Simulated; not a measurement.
# Sr_Li (0) in a 54-atom cell of LiF (Fm-3m), part 2 of 2

One charge state (0) of a substitutional impurity in LiF (Fm-3m), run in a cell of 54 host atoms with 1 Li taken out and 1 Sr put in.

Plane-wave PAW DFT, PBEsol; relaxation and single points of a defect supercell.

So far: The starting structure; Relaxation, PBEsol.

### Step 2. Relaxation, PBEsol (continued)

Level of this step: plane-wave PAW DFT, PBEsol; relaxation of all atoms of a defect supercell; PAW set soft_1.

Step by step (22 of 23):

| step | energy less that of the first step (eV) | largest force component (eV/Å) |
| --- | --- | --- |
| 1 | 0.0000 | 7.6459 |
| 2 | -4.2551 | 1.9955 |
| 3 | -5.0540 | 0.4024 |
| 4 | -5.0933 | 0.5375 |
| 5 | -5.2499 | 0.0955 |
| 6 | -5.2667 | 0.0431 |
| 7 | -5.2691 | 0.0284 |
| 8 | -5.2565 | 0.1220 |
| 9 | -5.2708 | 0.0098 |
| 10 | -5.2711 | 0.0125 |
| 11 | -5.2712 | 0.0091 |
| 13 | -5.2149 | 0.2564 |
| 14 | -5.2730 | 0.0163 |
| 15 | -5.2760 | 0.0268 |
| 16 | -5.2805 | 0.0329 |
| 17 | -5.2838 | 0.0465 |
| 18 | -5.2843 | 0.0528 |
| 19 | -5.2835 | 0.0629 |
| 20 | -5.2886 | 0.0385 |
| 21 | -5.2883 | 0.0503 |
| 22 | -5.2901 | 0.0251 |
| 23 | -5.2901 | 0.0146 |

Relaxation steps 8, 13, 19, 21 were tried and not accepted.

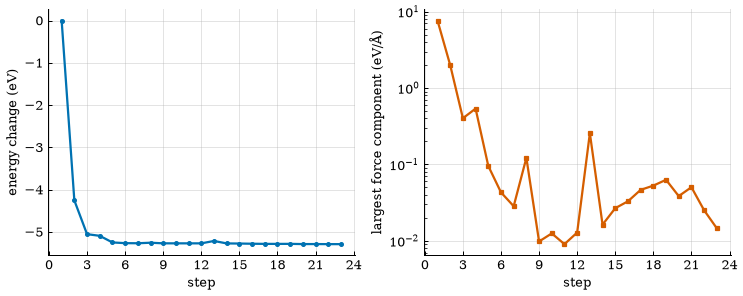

Energy and largest force along the relaxation.

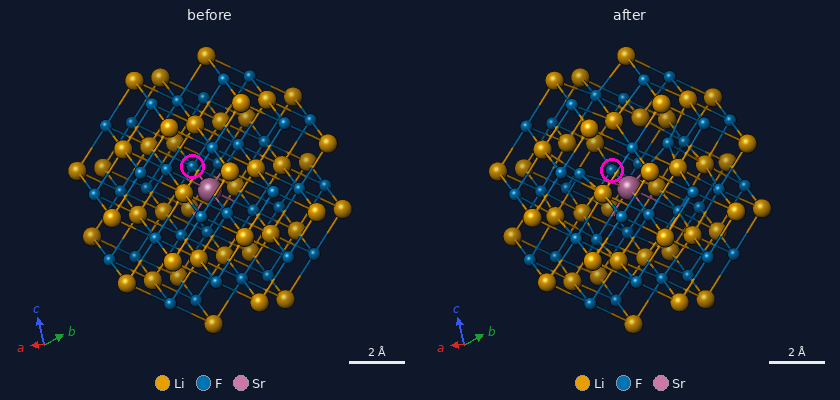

Before and after: the atoms that start within 5 Å of the centre. F28, which moves most, is ringed if it is among them.

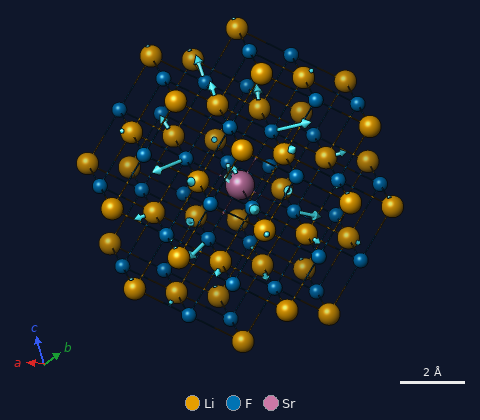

Displacements in the relaxation from the typed sites near the centre, exaggerated, the mean shift taken out; the longest in the cell stands for 0.40 Å.

The atoms that moved most (Å, from the sites as typed, ahead of the random displacement, the mean shift of all atoms taken out):

```csv
atom,dx,dy,dz,length
F28,-0.204,-0.205,-0.277,0.400
F46,-0.193,0.273,0.199,0.389
F34,0.273,-0.192,0.199,0.389
F50,0.047,0.052,0.243,0.253
F32,0.045,-0.243,-0.049,0.252
F44,-0.242,0.045,-0.045,0.251
F30,0.133,0.132,-0.134,0.230
Li35,0.110,0.059,-0.113,0.168
```

The largest force component ends at 0.0146 eV/Å, within the tolerance of 0.02 eV/Å. The energy fell by 5.29 eV, counted from the randomly displaced start.

Neighbours of Sr51 at the end:

```
atom  distance (Å)
 F34         2.252
 F46         2.252
 F28         2.255
 F44         2.298
 F32         2.298
 F50         2.300
Li53         2.909
Li47         2.915
Li35         2.916
Li21         2.959
 Li9         2.959
Li45         2.959
Li33         2.960
Li15         2.961
Li39         2.961
```

### Step 3. Levels and charges at this geometry

Defect states can disperse in a cell of this size, so the energy is taken again at a 2×2×2 shifted mesh, on the relaxed structure. This run also reports how far each state near the gap is spread, and the spin density at the nuclei.

The sampling is now a 2×2×2 shifted mesh.

The input, q0_M1.point/input.yaml:

```yaml
crystal:
  checkpoint: "../q0_M1.relax.run"
  host: checkpoint
basis:
  ecutwfc: 420
  xc_grid: 2
hamiltonian:
  xc: pbesol
  pseudopotentials: { kind: paw, paw: { folder: soft_1 }, xc_functional: pbe }
kpoints:
  mp_grid: { grid: [2, 2, 2], shift: [0.5, 0.5, 0.5] }
magnetization:
  spin_polarized: true
  initial_magnetization: 1
  spin_locking: { lock_magnetization: hard }
scf:
  occupations: { method: fermi_dirac, width: 0.01 }
  max_iter: 100
output:
  forces: true
  eigenvalues: true
  charged_corrections:
    epsilon: 2.09
    static_epsilon: 9.46
    defect_position: [0.666667, 0.666667, 0.333333]
  eigenstates: { localisation: true }
  populations: true
  efg: {}
checkpoint:
  read: "../q0_M1.relax.run"
  write: "../q0_M1.point.run"
  compress: false
  write_wavefunctions: false
  write_every: 100000
```

Command:

```
$ dft run input.yaml --threads 4 --pin off --max-ram 7536MiB --backend cpu --events-out ev --progress --plain --runs-dir out
```

Numbers of over 12 decimals in the logs are rounded to 6 here.

The program printed:

```text
[...]
crystal.checkpoint: the structure is that of <dir>, a `relax` run, at its step 23: its result, under pbesol at a charge of 0 e; 54 atoms read, 0 with a starting moment; crystal.structure_sha256 for this input is
Sr: output.efg is read without spin–orbit coupling, which moves field gradients at and beside such atoms by some per cent and up to a factor of two; PAW files take it under magnetization.noncollinear and magnetization.spin_orbit
[...]
Crystal: 54 atoms, lattice volume = 434.138 Å³
Basis set: ecut = 420 eV, 8441 PW (Γ), exchange–correlation on 120×120×120 points (8 copies of the dense FFT grid, shifted against one another)
Bands: 193, of which v1, the nominal top of the filled ones, is band 139 counted from 1 (138 counted from 0)
Symmetry: 1 space group operations
[...]
k-points: 4 of 8 (time reversal used)
[...]
Stability of the state it starts from, as read at its close in the collinear treatment: not read negative (Ritz values of 1 − χ₀K, real part plus size of imaginary part, from 1.1 to 1.2, by its mixing steps under no symmetry); [...]
Starting moments: Σ|m| = 1 μB on 54 of 54 sites; this step starts from the density that it was given
[...]
iter 1 solved again at ethr=2.91e-6 eV; its pass at ethr=3.10e-3 eV (dr2=8.06e-3 eV) is discarded
[...]
SCF iter   8: F=-30460.919148 eV  HF=-30460.919148 eV  |F-HF|=9.42e-10  |Δ(HF+E_count)|=   9.14e-9  Δρ=4.40e-7 (↑4.40e-7 ↓4.29e-7)  dr2=2.40e-9  dr2_m=2.57e-11  M=1.000 μB ∫|m|=1.022 μB  ethr=1.01e-11  ⟨swp⟩=3.0  Hψ=3583  notcnv=0
SCF 1 converged in 8 iterations: F = -30460.919148 eV  dr2 = 2.40e-9
[...]
SCF converged after 8 iterations
[...]
Magnetization: 1.0000 μB (139.0000 up, 138.0000 down)
Absolute magnetization: 1.0207 μB (∫|ρ↑−ρ↓|, with the PAW one-centre terms)
[...]
Per-site moments (μB) at R_I (Å): [(0.000268249, 0.750248), (0.000337738, 0.793538), (0.000410215, 0.825281), [... 51 left out ...]
Free energy (F): -30460.919148 eV
[...]
Internal energy: -30460.919148 eV  (E = F + TS)
E sigma→0 (E₀):  -30460.919148 eV
Fermi energy:    10.358674 (↑ 10.621210, ↓ 6.317659) eV
[...]
--- Forces (eV/Å), atoms counted from 1 ---
  atom   1  Li    -0.00396991    -0.00381903    -0.00733708
  atom   2  F      0.00130031     0.00114798    -0.00134977
  [... 10 atoms left out ...]
  atom  13  Li     0.02455239    -0.00396393    -0.02652618
  [... 14 atoms left out ...]
  atom  28  F     -0.03034575    -0.02683858    -0.01987877
  [... 3 atoms left out ...]
  atom  32  F      0.01322588    -0.04569742    -0.00235922
  [... 1 atom left out ...]
  atom  34  F      0.05754423    -0.05030568     0.04340113
  [... 2 atoms left out ...]
  atom  37  Li    -0.01135958     0.02623791    -0.02633447
  [... 6 atoms left out ...]
  atom  44  F     -0.05082623     0.01236069    -0.01360844
  [... 1 atom left out ...]
  atom  46  F     -0.05039029     0.05925069     0.04353166
  [... 2 atoms left out ...]
  atom  49  Li     0.01187481     0.01325339     0.00951953
  atom  50  F      0.00765671    -0.00527806     0.04280609
  atom  51  Sr     0.01287975     0.00581541    -0.03587790
  [... 3 atoms left out ...]
  max |Σ_I F_I| component: 1.69e-5 eV/Å
--- PAW observables at the nuclei: V_zz in 10²¹ V/m², potentials from the cell's mean, atoms counted from 1 ---
  [... 24 lines on atoms farther from the defect left out ...]
  atom  13  Li V_zz =    +0.086916   η = 0.0301   by run symmetry: allowed
            electrostatic potential = -167.190122 V   contact ρ = 93.017574 e/Å³   contact ρ_s (e/Å³): all electrons +0.039124, valence +0.038858
  [... 28 lines on atoms farther from the defect left out ...]
  atom  28  F  V_zz =    -2.645426   η = 0.3937   by run symmetry: allowed
[...]
atom  32  F  V_zz =    -1.913670   η = 0.1677   by run symmetry: allowed
[...]
atom  34  F  V_zz =    -2.621461   η = 0.3926   by run symmetry: allowed
[...]
atom  37  Li V_zz =    +0.086914   η = 0.0387   by run symmetry: allowed
[...]
atom  44  F  V_zz =    -1.913089   η = 0.1619   by run symmetry: allowed
[...]
atom  46  F  V_zz =    -2.625013   η = 0.3992   by run symmetry: allowed
[...]
atom  49  Li V_zz =    +0.086520   η = 0.0283   by run symmetry: allowed
[...]
atom  50  F  V_zz =    -1.899510   η = 0.1672   by run symmetry: allowed
[...]
atom  51  Sr V_zz =    +1.921675   η = 0.0760   by run symmetry: allowed
[...]
--- Band table (eV; the first three rows and the last of 8) ---
[...]
[... further k-points left out ...]
--- Löwdin populations: 54 sites ---
  site symbol       q [e]    m [muB]
     0     Li      2.2206     0.0006
     1      F      7.7215     0.0005
  [... 10 atoms left out ...]
    12     Li      2.2383     0.0139
  [... 14 atoms left out ...]
    27      F      7.7285     0.0136
  [... 3 atoms left out ...]
    31      F      7.7231     0.0065
  [... 1 atom left out ...]
    33      F      7.7282     0.0134
  [... 2 atoms left out ...]
    36     Li      2.2384     0.0141
  [... 6 atoms left out ...]
    43      F      7.7231     0.0065
  [... 1 atom left out ...]
    45      F      7.7282     0.0134
  [... 2 atoms left out ...]
    48     Li      2.2376     0.0131
    49      F      7.7232     0.0066
    50     Sr      8.3074     0.1758
  [... 3 atoms left out ...]
  spilling = 0.007411 (of n_electrons = 277.000000)
```

Wall time 60 s (4 threads of Arm Neoverse V1, shared host); peak memory 2 GiB.

Under PBEsol at a 2×2×2 shifted mesh the largest force component on this structure is 0.07 eV/Å.

States next to the filling edge at the first k-point, on the run's own zero (eigenstates.tsv). The participation number counts the atoms that a state is spread over, of 54; bands count from 0.

| spin | band | energy (eV) | occupation | participation | largest share on | share |
| --- | --- | --- | --- | --- | --- | --- |
| down | 132 | 1.590 | 1.00 | 11.5 | F26 | 0.20 |
| down | 133 | 1.600 | 1.00 | 12.1 | F8 | 0.14 |
| down | 134 | 1.683 | 1.00 | 13.2 | F28 | 0.14 |
| down | 135 | 1.770 | 1.00 | 9.2 | F28 | 0.21 |
| down | 136 | 1.872 | 1.00 | 8.3 | F34 | 0.21 |
| down | 137 | 1.886 | 1.00 | 9.9 | F28 | 0.15 |
| down | 138 | 10.723 | 0.00 | 33.6 | Sr51 | 0.07 |
| down | 139 | 11.633 | 0.00 | 14.7 | Sr51 | 0.22 |
| down | 140 | 11.746 | 0.00 | 10.6 | Sr51 | 0.28 |
| down | 141 | 11.812 | 0.00 | 5.0 | Sr51 | 0.42 |
| down | 142 | 12.132 | 0.00 | 28.3 | Sr51 | 0.14 |
| up | 133 | 1.585 | 1.00 | 11.7 | F8 | 0.15 |
| up | 134 | 1.671 | 1.00 | 13.1 | F28 | 0.13 |
| up | 135 | 1.722 | 1.00 | 10.5 | F28 | 0.18 |
| up | 136 | 1.843 | 1.00 | 7.7 | F34 | 0.26 |
| up | 137 | 1.845 | 1.00 | 8.2 | F46 | 0.23 |
| up | 138 | 9.859 | 1.00 | 11.7 | Sr51 | 0.18 |
| up | 139 | 11.248 | 0.00 | 35.6 | Sr51 | 0.10 |
| up | 140 | 11.522 | 0.00 | 6.8 | Sr51 | 0.36 |
| up | 141 | 11.589 | 0.00 | 5.2 | Sr51 | 0.41 |
| up | 142 | 11.976 | 0.00 | 37.5 | Li49 | 0.06 |
| up | 143 | 12.099 | 0.00 | 24.9 | Sr51 | 0.15 |

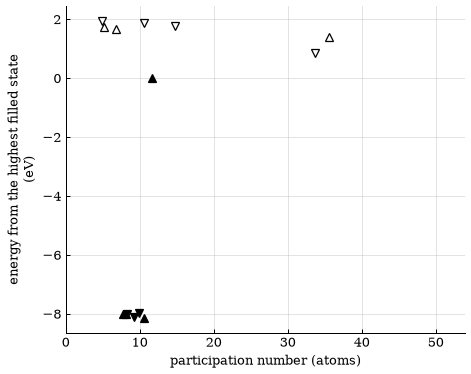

States next to the filling edge at the first k-point: energy against spread. Filled marks are occupied, open marks empty; triangles up and down are the spins.

Under PBEsol at the first k-point of a 2×2×2 shifted mesh, the highest filled state is spin up, spread over 12 of 54 atoms, and the lowest empty one, 0.86 eV above it, is spin down, spread over 34 of 54 atoms.

Valence electrons by atom (Löwdin), nearest atoms first, with the excess over far atoms of the same element, which can also hold differences between inequivalent host sites (the log counts sites from 0):

```
atom  distance from the centre (Å)  electrons  excess
Sr51                          0.09      8.307       -
 F32                          2.24      7.723   0.000
 F50                          2.25      7.723   0.000
 F44                          2.25      7.723   0.000
 F34                          2.29      7.728   0.005
 F28                          2.30      7.728   0.005
 F46                          2.30      7.728   0.005
Li37                          2.92      2.238   0.016
```

The largest moments in the atoms' spheres: Sr51 0.07, F30 0.03, Li47 0.02, Li35 0.02, Li53 0.02, F28 0.02 μB.

Isotropic hyperfine couplings from the contact spin densities (Fermi contact term with core polarisation, no dipolar part), the largest:

| atom | isotope | distance from the centre (Å) | contact spin density (e/Å³) | A (MHz) |
| --- | --- | --- | --- | --- |
| F30 | 19F | 3.70 | 1.66 | 1034.0 |
| F28 | 19F | 2.30 | 0.732 | 456.5 |
| F46 | 19F | 2.30 | 0.720 | 449.1 |
| F34 | 19F | 2.29 | 0.719 | 448.5 |
| F50 | 19F | 2.25 | 0.383 | 239.0 |
| F32 | 19F | 2.24 | 0.382 | 238.3 |
| F44 | 19F | 2.25 | 0.381 | 237.6 |
| Sr51 | 87Sr | 0.09 | 7.76 | -223.5 |
| F54 | 19F | 3.46 | 0.278 | 173.3 |
| Li47 | 7Li | 3.00 | 0.277 | 71.2 |

From the caveats of place-levels on the PBEsol run of this state at a 2×2×2 shifted mesh, each cut to its opening words:

- charge 0 (1 μB): its alignment with the host at atomic sites is doubtful: the cell is too small to show whether the defect's potential has decayed: take a larger one

### Step 4. Outcome

```json
{"charge": "0", "total moment": "1.00 μB, locked in the input", "energy gained in the first finished relaxation of this state as set up": "5.29 eV, from the randomly displaced start", "largest displacement from the ideal sites": "0.40 Å", "neighbours of Sr51": "F 2.25, F 2.25, F 2.26, F 2.30, F 2.30, F 2.30 Å", "move of Sr51 off its site": "0.09 Å", "highest filled state at the first k-point": "spin up, spread over 12 of 54 atoms", "lowest empty state at the first k-point": "0.86 eV above it, spin down, spread over 34 of 54 atoms", "largest contact hyperfine coupling": "1034 MHz (19F, F30)"}
```

**Reading.** At charge 0 the cell relaxes by 5.29 eV from its start (a figure that depends in part on that start) in its first finished relaxation; after the last one (PBEsol) atoms stand up to 0.40 Å from the ideal sites; at the first k-point the highest filled state is spread over 12 of 54 atoms and the lowest empty one lies 0.86 eV above it. place-levels (PBEsol) holds charge 0 at 1 μB, and puts (+1/0) at 8.57 eV and (0/−1) at 9.22 eV above the valence top, with a gap of 9.06 eV. The energy fell by 5.290 eV from the randomly displaced start; against the sites as typed, F28 ends farthest off, by 0.40 Å, once the mean shift is taken out. Keep in mind: the images are only 8.5 Å apart; PBEsol makes the gap too small and tends to spread out bound carriers.

[Logs are printed without paths, hosts, clocks, repeated set-up lines and the standing remarks that a program may print on its own settings, such as how far it seeks lower states.]

[Hosts, paths, dates, database ids (printed as entryN), source tags and the programs' standing remarks are cut or masked in the printed files.]

[A defect's name tells the site on which it was built; relaxed atoms can leave that site.]

[For some hosts the program warned that the k-mesh of the response run may be too coarse for force constants and the static dielectric constant; such warnings are not shown here.]
